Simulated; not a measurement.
# The substitutional impurity Ba_Li in LiF (Fm-3m) at charge −1

One charge state (−1) of a substitutional impurity in LiF (Fm-3m), run in a cell of 54 host atoms with 1 Li taken out and 1 Ba put in.

Main program and level: unnamed code; plane-wave PAW DFT, PBEsol; relaxation and single points of a defect supercell at fixed charge in a uniform background.

### Step 1. The starting structure

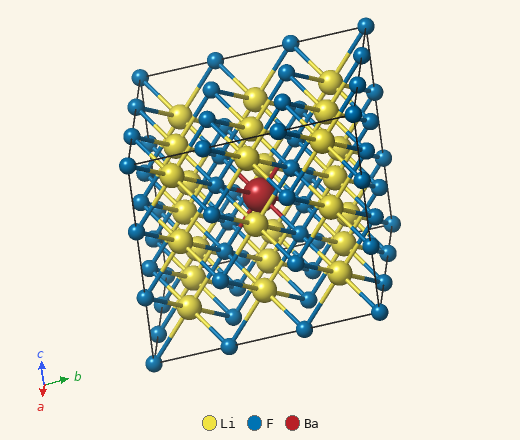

The starting structure, seen slightly off an axis (lithium yellow, fluorine blue, barium red). Bonds to atoms that aren't drawn are left out. Some periodic images of atoms are drawn too.

The cell holds 54 atoms: 26 Li, 27 F and 1 Ba. Its edges and angles: a = 8.499 Å, b = 8.499 Å, c = 8.499 Å, α = 60.0°, β = 60.0°, γ = 60.0°. It derives from LiF (space group Fm-3m). Nearest the centre at fractional (0.667, 0.667, 0.333): Ba51 at 0.00 Å, F28 at 2.00 Å, F34 at 2.00 Å, F32 at 2.00 Å, F44 at 2.00 Å, F46 at 2.00 Å, F50 at 2.00 Å, Li13 at 2.83 Å. The cell carries charge −1.

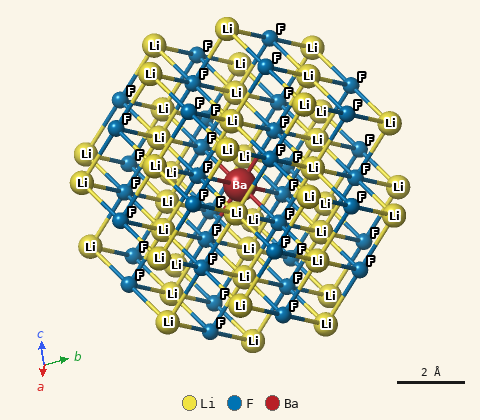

The atoms within 5 Å of the centre.

Coordinates:

```xyz
54
Lattice="0.0000 6.0099 6.0099 6.0099 0.0000 6.0099 6.0099 6.0099 0.0000" Properties=species:S:1:pos:R:3 pbc="T T T"
Li    0.0000    0.0000    0.0000
F     2.0033    2.0033    2.0033
Li    2.0033    2.0033    0.0000
F     4.0066    4.0066    2.0033
Li    4.0066    4.0066    0.0000
F     6.0099    6.0099    2.0033
Li    2.0033    0.0000    2.0033
F     4.0066    2.0033    4.0066
Li    4.0066    2.0033    2.0033
F     6.0099    4.0066    4.0066
Li    6.0099    4.0066    2.0033
F     8.0132    6.0099    4.0066
Li    4.0066    0.0000    4.0066
F     6.0099    2.0033    6.0099
Li    6.0099    2.0033    4.0066
F     8.0132    4.0066    6.0099
Li    8.0132    4.0066    4.0066
F    10.0165    6.0099    6.0099
Li    0.0000    2.0033    2.0033
F     2.0033    4.0066    4.0066
Li    2.0033    4.0066    2.0033
F     4.0066    6.0099    4.0066
Li    4.0066    6.0099    2.0033
F     6.0099    8.0132    4.0066
Li    2.0033    2.0033    4.0066
F     4.0066    4.0066    6.0099
Li    4.0066    4.0066    4.0066
F     6.0099    6.0099    6.0099
Li    6.0099    6.0099    4.0066
F     8.0132    8.0132    6.0099
Li    4.0066    2.0033    6.0099
F     6.0099    4.0066    8.0132
Li    6.0099    4.0066    6.0099
F     8.0132    6.0099    8.0132
Li    8.0132    6.0099    6.0099
F    10.0165    8.0132    8.0132
Li    0.0000    4.0066    4.0066
F     2.0033    6.0099    6.0099
Li    2.0033    6.0099    4.0066
F     4.0066    8.0132    6.0099
Li    4.0066    8.0132    4.0066
F     6.0099   10.0165    6.0099
Li    2.0033    4.0066    6.0099
F     4.0066    6.0099    8.0132
Li    4.0066    6.0099    6.0099
F     6.0099    8.0132    8.0132
Li    6.0099    8.0132    6.0099
F     8.0132   10.0165    8.0132
Li    4.0066    4.0066    8.0132
F     6.0099    6.0099   10.0165
Ba    6.0099    6.0099    8.0132
F     8.0132    8.0132   10.0165
Li    8.0132    8.0132    8.0132
F    10.0165   10.0165   10.0165
```

Known beforehand: the electronic dielectric constant, 2.09, and the static one, 9.46, from a response run on this crystal (DFPT, PBEsol) at that run's own cell.

The cell's shortest repeat is 8.5 Å.

### Step 2. Relaxation, PBEsol

Each atom starts 0.05 Å or so off its site in a random direction: a symmetric start keeps its symmetry, and would miss off-centre moves and Jahn–Teller distortions. Forces are taken at one point at (¼, ¼, ¼). The cell holds 1 electron more than the neutral one, with a uniform background that keeps it neutral on the whole.

File qm1.relax/input.yaml:

```yaml
crystal:
  lattice:
    - [0.0, 2.00329385, 2.00329385]
    - [2.00329385, 0.0, 2.00329385]
    - [2.00329385, 2.00329385, 0.0]
  atoms:
    - { symbol: Li, position: [0.0, 0.0, 0.0] }
    - { symbol: F, position: [0.5, 0.5, 0.5] }
  supercell: [3, 3, 3]
  defects: [{ substitution: { at: 50, symbol: Ba } }]
total_charge: -1
basis:
  ecutwfc: 420
  xc_grid: 2
hamiltonian:
  xc: pbesol
  pseudopotentials: { kind: paw, paw: { folder: soft_1 }, xc_functional: pbe }
kpoints:
  mp_grid: { grid: [1, 1, 1], shift: [0.25, 0.25, 0.25] }
scf:
  occupations: { method: fixed }
  max_iter: 60
output:
  forces: true
  charged_corrections: { epsilon: 2.09, static_epsilon: 9.46 }
relax:
  f_tol: 0.02
  max_steps: 80
  random_displacement: { amplitude: 0.05, seed: 7664 }
checkpoint:
  write: "../qm1.relax.run"
  compress: false
  write_wavefunctions: true
  write_every: 100000
```

The run is started by

```bash
$ dft run input.yaml --threads 4 --pin off --max-ram 7536MiB --backend cpu --events-out ev --progress --plain --runs-dir out
```

Numbers of over 12 decimals in the logs are rounded to 6 here.

Output:

```text
[... repeated set-up lines and file paths are left out, and long positions are rounded to six places ...]
Engine: dft, aarch64-unknown-linux-gnu
Pseudopotentials: kind: paw
Pseudopotential: Li, paw, valence charge 3, recommended cutoff 420 eV (normal), soft_1/Li.paw
Pseudopotential: F, paw, valence charge 7, recommended cutoff 420 eV (normal), soft_1/F.paw
Pseudopotential: Ba, paw, valence charge 10, recommended cutoff 420 eV (normal), soft_1/Ba.paw
Functional definition: PBEsol
  exchange = pbesol_x
  correlation = pbesol_c
Crystal: 54 atoms, lattice volume = 434.138 Å³
Basis set: ecut = 420 eV, 8441 PW (Γ), exchange–correlation on 120×120×120 points (8 copies of the dense FFT grid, shifted against one another)
Bands: 193, of which v1, the nominal top of the filled ones, is band 139 counted from 1 (138 counted from 0)
Symmetry: 1 space group operations
k-points: 1
Non-local potential: Li, projectors of the file, l = 0: 3, l = 1: 2, l = 2: 1
Non-local potential: F, projectors of the file, l = 0: 2, l = 1: 2, l = 2: 1
Non-local potential: Ba, projectors of the file, l = 0: 3, l = 1: 2, l = 2: 2, l = 3: 2
PAW form: soft (Blöchl's): semilocal exchange-correlation on the pseudo side does not see the compensation charge
PAW frozen core: F, regenerated for the run's functional, and the local potential with it (the file was generated under x = pbe(κ = 0.804, μ = 0.219515), c = pbe(β = 0.066725))
PAW frozen core: Ba, regenerated for the run's functional, and the local potential with it (the file was generated under x = pbe(κ = 0.804, μ = 0.219515), c = pbe(β = 0.066725))
PAW one-centre angular grid: Li, 110 points (default); XC on 64 Gauss nodes
PAW one-centre angular grid: F, 110 points (default); XC on 64 Gauss nodes
PAW one-centre angular grid: Ba, 194 points (default); XC on 64 Gauss nodes
Initial density: superposition of atomic densities (chi_scale 0.1, normalization cell, long waves kept (reshape's long-wave potential 0.18 eV rms))
Initial wavefunctions: pseudopotential atomic-orbital guess
Functional: x = pbesol(κ = 0.804, μ = 0.123457), c = pbesol(β = 0.046)
SCF iter   1: F=—  HF=-32821.834271 eV  |F-HF|=—  |Δ(HF+E_count)|=         —  Δρ=9.53e-2  dr2=6.74e1  ethr=3.10e-3  ⟨swp⟩=7.0  Hψ=705  notcnv=0  defer=51
preconditioner: auto → Resta (q_TF=auto, 2.533 Å⁻¹)  ε∞=3.1  [insulator: Δε(μ)=0.121 eV  Ē_g=17.932 eV  n_scr=112 (ndim 8)  ℏωp=25.9 eV  f_vac=0.000  ε∞_Penn≈3.1]
SCF iter   2: F=—  HF=-32809.997051 eV  |F-HF|=—  |Δ(HF+E_count)|=    1.18e1  Δρ=3.93e-2  dr2=3.63e0  ethr=3.10e-3  ⟨swp⟩=7.0  Hψ=341  notcnv=0  defer=51
SCF iter   3: F=—  HF=-32809.804757 eV  |F-HF|=—  |Δ(HF+E_count)|=   1.92e-1  Δρ=1.81e-2  dr2=9.08e-1  ethr=1.31e-3  ⟨swp⟩=6.0  Hψ=322  notcnv=0  defer=50
SCF iter   4: F=—  HF=-32809.807742 eV  |F-HF|=—  |Δ(HF+E_count)|=   2.98e-3  Δρ=5.17e-3  dr2=8.78e-2  ethr=3.27e-4  ⟨swp⟩=2.0  Hψ=289  notcnv=0  defer=52
SCF iter   5: F=—  HF=-32809.797714 eV  |F-HF|=—  |Δ(HF+E_count)|=   1.00e-2  Δρ=1.41e-3  dr2=6.51e-3  ethr=3.16e-5  ⟨swp⟩=6.0  Hψ=267  notcnv=0  defer=52
SCF iter   6: F=—  HF=-32809.800229 eV  |F-HF|=—  |Δ(HF+E_count)|=   2.51e-3  Δρ=7.53e-4  dr2=1.24e-3  ethr=2.34e-6  ⟨swp⟩=5.0  Hψ=311  notcnv=0  defer=52
SCF iter   7: F=—  HF=-32809.800011 eV  |F-HF|=—  |Δ(HF+E_count)|=   2.17e-4  Δρ=1.69e-4  dr2=7.92e-5  ethr=4.47e-7  ⟨swp⟩=4.0  Hψ=261  notcnv=0  defer=52
SCF iter   8: F=-32809.800042 eV  HF=-32809.800042 eV  |F-HF|=7.66e-8  |Δ(HF+E_count)|=   3.11e-5  Δρ=2.93e-5  dr2=3.38e-6  ethr=3.60e-9  ⟨swp⟩=9.0  Hψ=754  notcnv=0
SCF 1 converged in 8 iterations: F = -32809.800042 eV  dr2 = 3.38e-6
  greatest PAW one-centre occupation: 1.000 electrons in one spin orbital (limit 2), on the Li atom at site 14 (counted from 0), in its partial waves of l = 0
relax step   1: F+E_penalty+E_count = -32809.80004230 eV  Δ(F+E_penalty+E_count) = +0.000e0 eV  max|allowed force component| = 8.950e0 eV/Å  Δτ_max = 0.0000 Å  (8 SCF iters, dr2 threshold 1.00e-5 eV, accepted)
[... the SCF cycles and remarks between the steps are left out from here to the last step ...]
relax step   2: F+E_penalty+E_count = -32816.00390927 eV  Δ(F+E_penalty+E_count) = -6.204e0 eV  max|allowed force component| = 2.822e0 eV/Å  Δτ_max = 0.1990 Å  (6 SCF iters, dr2 threshold 1.00e-4 eV, accepted)
relax step   3: F+E_penalty+E_count = -32817.92650824 eV  Δ(F+E_penalty+E_count) = -1.923e0 eV  max|allowed force component| = 1.553e0 eV/Å  Δτ_max = 0.2000 Å  (6 SCF iters, dr2 threshold 1.00e-4 eV, accepted)
relax step   4: F+E_penalty+E_count = -32818.47982669 eV  Δ(F+E_penalty+E_count) = -5.533e-1 eV  max|allowed force component| = 4.628e-1 eV/Å  Δτ_max = 0.1951 Å  (6 SCF iters, dr2 threshold 1.00e-4 eV, accepted)
relax step   5: F+E_penalty+E_count = -32818.56924782 eV  Δ(F+E_penalty+E_count) = -8.942e-2 eV  max|allowed force component| = 1.463e-1 eV/Å  Δτ_max = 0.0440 Å  (5 SCF iters, dr2 threshold 1.90e-5 eV, accepted)
relax step   6: F+E_penalty+E_count = -32818.71919782 eV  Δ(F+E_penalty+E_count) = -1.500e-1 eV  max|allowed force component| = 4.942e-1 eV/Å  Δτ_max = 0.2000 Å  (8 SCF iters, dr2 threshold 1.90e-6 eV, accepted)
relax step   7: F+E_penalty+E_count = -32818.85668327 eV  Δ(F+E_penalty+E_count) = -1.375e-1 eV  max|allowed force component| = 4.082e-1 eV/Å  Δτ_max = 0.0555 Å  (5 SCF iters, dr2 threshold 2.44e-5 eV, accepted)
relax step   8: F+E_penalty+E_count = -32818.94303633 eV  Δ(F+E_penalty+E_count) = -8.635e-2 eV  max|allowed force component| = 4.181e-1 eV/Å  Δτ_max = 0.2000 Å  (6 SCF iters, dr2 threshold 1.00e-4 eV, accepted)
relax step   9: F+E_penalty+E_count = -32818.76708201 eV  Δ(F+E_penalty+E_count) = +1.760e-1 eV  max|allowed force component| = 6.820e-1 eV/Å  Δτ_max = 0.1943 Å  (7 SCF iters, dr2 threshold 1.00e-4 eV, rejected (line search))
relax step  10: F+E_penalty+E_count = -32819.02755976 eV  Δ(F+E_penalty+E_count) = -8.452e-2 eV  max|allowed force component| = 1.494e-1 eV/Å  Δτ_max = 0.0945 Å  (8 SCF iters, accepted)
relax step  11: F+E_penalty+E_count = -32819.04537251 eV  Δ(F+E_penalty+E_count) = -1.781e-2 eV  max|allowed force component| = 4.245e-2 eV/Å  Δτ_max = 0.0438 Å  (6 SCF iters, dr2 threshold 2.85e-6 eV, accepted)
relax step  12: F+E_penalty+E_count = -32818.98623975 eV  Δ(F+E_penalty+E_count) = +5.913e-2 eV  max|allowed force component| = 2.365e-1 eV/Å  Δτ_max = 0.0874 Å  (7 SCF iters, rejected (line search))
SCF iter   1: F=—  HF=-32819.045648 eV  |F-HF|=—  |Δ(HF+E_count)|=         —  Δρ=4.32e-3  dr2=2.61e-2  ethr=9.91e-5  ⟨swp⟩=5.0  Hψ=365  notcnv=0  defer=52
SCF iter   2: F=—  HF=-32819.045932 eV  |F-HF|=—  |Δ(HF+E_count)|=   2.84e-4  Δρ=2.19e-3  dr2=7.04e-3  ethr=9.40e-6  ⟨swp⟩=2.0  Hψ=234  notcnv=0  defer=52
SCF iter   3: F=—  HF=-32819.046774 eV  |F-HF|=—  |Δ(HF+E_count)|=   8.42e-4  Δρ=6.44e-4  dr2=1.23e-3  ethr=2.53e-6  ⟨swp⟩=2.0  Hψ=235  notcnv=0  defer=52
SCF iter   4: F=—  HF=-32819.046538 eV  |F-HF|=—  |Δ(HF+E_count)|=   2.35e-4  Δρ=1.30e-4  dr2=5.26e-5  ethr=4.42e-7  ⟨swp⟩=2.0  Hψ=233  notcnv=0  defer=51
SCF iter   5: F=—  HF=-32819.047045 eV  |F-HF|=—  |Δ(HF+E_count)|=   5.06e-4  Δρ=5.86e-5  dr2=9.26e-6  ethr=1.89e-8  ⟨swp⟩=2.0  Hψ=244  notcnv=0  defer=50
SCF iter   6: F=—  HF=-32819.047043 eV  |F-HF|=—  |Δ(HF+E_count)|=   2.05e-6  Δρ=1.48e-5  dr2=7.64e-7  ethr=3.33e-9  ⟨swp⟩=2.0  Hψ=244  notcnv=0  defer=50
SCF iter   7: F=—  HF=-32819.047043 eV  |F-HF|=—  |Δ(HF+E_count)|=   9.05e-9  Δρ=4.67e-6  dr2=1.05e-7  ethr=3.60e-11  ⟨swp⟩=4.0  Hψ=539  notcnv=0
SCF iter   8: F=-32819.047043 eV  HF=-32819.047043 eV  |F-HF|=3.95e-9  |Δ(HF+E_count)|=   1.51e-8  Δρ=1.58e-6  dr2=1.11e-8  ethr=3.60e-11  ⟨swp⟩=3.0  Hψ=473  notcnv=0
SCF 13 converged in 8 iterations: F = -32819.047043 eV  dr2 = 1.11e-8
relax step  13: F+E_penalty+E_count = -32819.04704268 eV  Δ(F+E_penalty+E_count) = -1.670e-3 eV  max|allowed force component| = 1.814e-2 eV/Å  Δτ_max = 0.0149 Å  (8 SCF iters, accepted)
NSCF: frozen V_eff on 1 k-points
the band table was solved once a step of the walk had ended and its energy, with any forces and stress, was formed, with the checks that follow a solve (930 applications of the Hamiltonian). They found nothing against the state; [...]
SCF converged after 8 iterations
Free energy (F): -32819.047043 eV
Harris-Foulkes:  -32819.047043 eV  (|F-HF|=3.95e-9)
Internal energy: -32819.047043 eV  (E = F + TS)
E sigma→0 (E₀):  -32819.047043 eV
Fermi energy:    10.070554 eV
--- Per-component energies (eV) ---
  E_band       = -2882.462450
  E_kinetic    = 6018.638985
  E_local      = -17575.940053  (includes V_loc(G=0)·N_el)
  E_nonlocal   = 1965.839198
  E_hartree    = 6146.239453
  E_xc         = -2523.693529
  E_vxc        = -3135.536297  (∫ρ·V_xc dr)
  E_paw        = -11059.495500  (= ΣΔE_a)
  E_vpaw       = -2447.973593  (= ΣTr[D̂ρ^β])
  E_aug_tail   = 0.025840  (compensation charges beyond the density's cutoff)
  E_ewald      = -15791.958826
  E_core_change = 1.297389  (= ΣΔE_core)
  E_smearing   = -0.000000  (= −TS)
  E_closure    = 0.000000  (closes the sum)
  E_deformation_potential = -17.022718  (in the stress; not in F)
  Σ components = -32819.047043   (vs F -32819.047043, Δ=0.00e0)
--- Forces (eV/Å), atoms counted from 1 ---
  atom   1  Li    -0.00099088    -0.00129787     0.00103067
  atom   2  F      0.00106743    -0.00114176    -0.00838979
  [... 25 atoms left out ...]
  atom  28  F     -0.00649358    -0.00610789     0.00512972
  [... 3 atoms left out ...]
  atom  32  F     -0.00322389    -0.00548012    -0.00310540
  [... 1 atom left out ...]
  atom  34  F      0.00040848     0.00563113     0.00512804
  atom  35  Li     0.00295586     0.00106379     0.00094925
  [... 8 atoms left out ...]
  atom  44  F     -0.00789974    -0.00314124    -0.00069197
  [... 1 atom left out ...]
  atom  46  F      0.00794142    -0.00242668     0.00598423
  atom  47  Li    -0.00002108     0.00128937    -0.00037719
  [... 2 atoms left out ...]
  atom  50  F      0.00702935     0.00813531    -0.01813880
  atom  51  Ba     0.00528408     0.00642195     0.00931550
  [... 1 atom left out ...]
  atom  53  Li    -0.00119615     0.00100968    -0.00424509
  [... 1 atom left out ...]
  max |Σ_I F_I| component: 4.94e-5 eV/Å
--- Charged-cell corrections in eV (Makov–Payne, q = -1.000 e, ε = 9.460) ---
  F (periodic)     = -32819.047043  (uncorrected; the corrections below are reported, never added to it)
  E_corr1          = +0.290309  (monopole, q²α_M/2εL)
  F Makov-Payne    = -32818.756733  (F + E_corr1; no measured alignment; for a localised charge, not one spread in a band: unchecked)
  no potential alignment in this run, which stands beside a crystal: run the host's input off dft write-host-input, and read the two finished runs by dft place-levels (neither reads a slab, a wire or a sheet, whose cell leaves a vacuum)
--- Band table (eV) ---
  k-point 0: bands = ["-38.6523", "-38.6510", "-38.2941", "-38.2653", [... 185 left out ...] "18.4718", "18.5154", "18.7449", "18.8734"]
--- Relaxed structure (13 steps of the walk, 11 accepted, 0 SCFs on fresh bases) ---
  F+E_penalty+E_count = -32819.04704268 eV   max|allowed force component| = 1.814e-2 eV/Å
  atoms:
    - { symbol: Li, position: [0.006843, 0.005111, -0.006873] }
    - { symbol: F, position: [0.169786, 0.167987, 0.162787] }
    [... 25 atoms left out ...]
    - { symbol: F, position: [0.470286, 0.468782, 0.489923] }
    [... 3 atoms left out ...]
    - { symbol: F, position: [0.433813, 0.862400, 0.172704] }
    [... 1 atom left out ...]
    - { symbol: F, position: [0.470930, 0.899406, 0.493457] }
    - { symbol: Li, position: [0.324751, 0.660492, 0.686794] }
    [... 8 atoms left out ...]
    - { symbol: F, position: [0.863973, 0.431833, 0.172828] }
    [... 1 atom left out ...]
    - { symbol: F, position: [0.901421, 0.468799, 0.493317] }
    - { symbol: Li, position: [0.662438, 0.323013, 0.686919] }
    [... 2 atoms left out ...]
    - { symbol: F, position: [0.864941, 0.863337, 0.174897] }
    - { symbol: Ba, position: [0.667722, 0.665764, 0.332849] }
    [... 1 atom left out ...]
    - { symbol: Li, position: [0.661270, 0.660103, 0.686029] }
    [... 1 atom left out ...]
```

The job ended after 50 s (4 threads of Arm Neoverse V1, shared host; peak memory 0.84 GiB; 3.1 min of CPU time).

Relaxation path:

```csv
step,energy less that of the first step (eV),largest force component (eV/Å)
1,0.0000,8.9499
2,-6.2039,2.8217
3,-8.1265,1.5532
4,-8.6798,0.4628
5,-8.7692,0.1463
6,-8.9192,0.4942
7,-9.0566,0.4082
8,-9.1430,0.4181
9,-8.9670,0.6820
10,-9.2275,0.1494
11,-9.2453,0.0424
12,-9.1862,0.2365
13,-9.2470,0.0181
```

Relaxation steps 9, 12 were tried and not accepted.

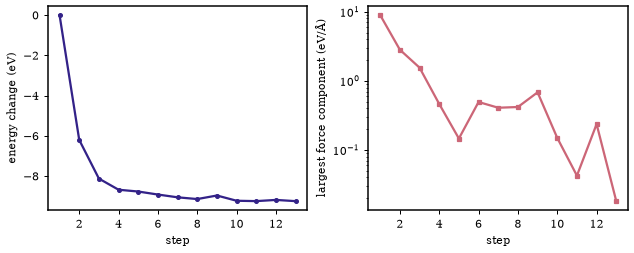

Energy and largest force along the relaxation.

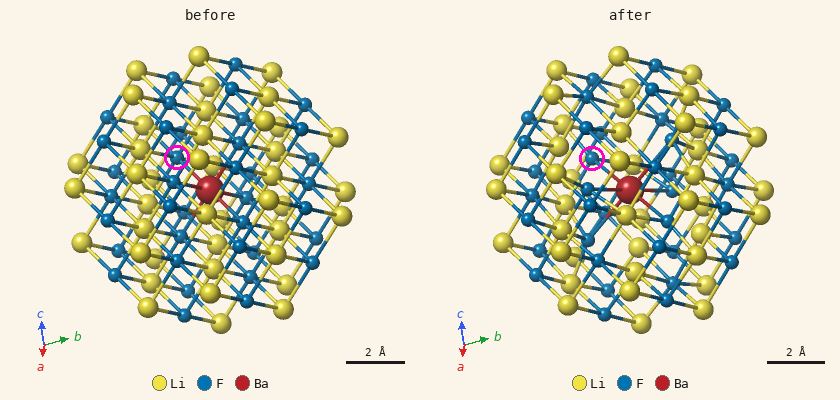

Before and after: the atoms that start within 5 Å of the centre. F28, which moves most, is ringed if it is among them.

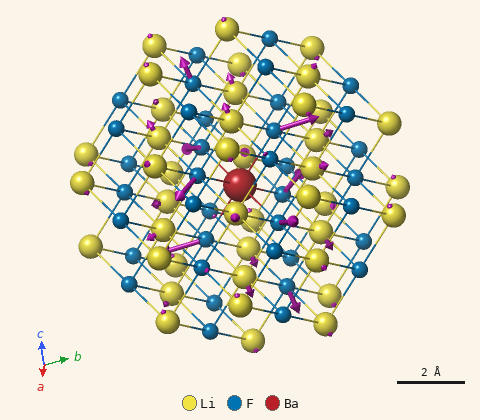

Displacements in the relaxation from the typed sites near the centre, exaggerated, the mean shift taken out; the longest in the cell stands for 0.50 Å.

The atoms that moved most (Å, from the sites as typed, ahead of the random displacement, the mean shift of all atoms taken out):

```csv
atom,dx,dy,dz,length
F28,-0.241,-0.242,-0.368,0.502
F50,0.237,0.236,0.369,0.498
F44,-0.365,0.218,-0.227,0.482
F32,0.218,-0.365,-0.225,0.481
F46,-0.221,0.366,0.220,0.481
F34,0.365,-0.217,0.221,0.479
F54,-0.168,-0.167,0.158,0.285
F30,0.168,0.168,-0.155,0.284
```

The largest force component ends at 0.0181 eV/Å, within the tolerance of 0.02 eV/Å. The energy fell by 9.25 eV, counted from the randomly displaced start.

Neighbours of Ba51 at the end:

```csv
atom,distance (Å)
F44,2.388
F32,2.389
F46,2.389
F34,2.390
F28,2.395
F50,2.396
Li49,2.949
Li53,2.951
Li9,2.960
Li21,2.961
Li15,2.962
Li45,2.962
Li47,2.962
Li35,2.962
Li33,2.962
Li37,2.963
```

(Part 1 of 2 ends here.)

[Logs are printed without paths, hosts, clocks, repeated set-up lines and the standing remarks that a program may print on its own settings, such as how far it seeks lower states.]

[Hosts, paths, dates, database ids (printed as entryN), source tags and the programs' standing remarks are cut or masked in the printed files.]

[A defect's name tells the site on which it was built; relaxed atoms can leave that site.]

[For some hosts the program warned that the k-mesh of the response run may be too coarse for force constants and the static dielectric constant; such warnings are not shown here.]
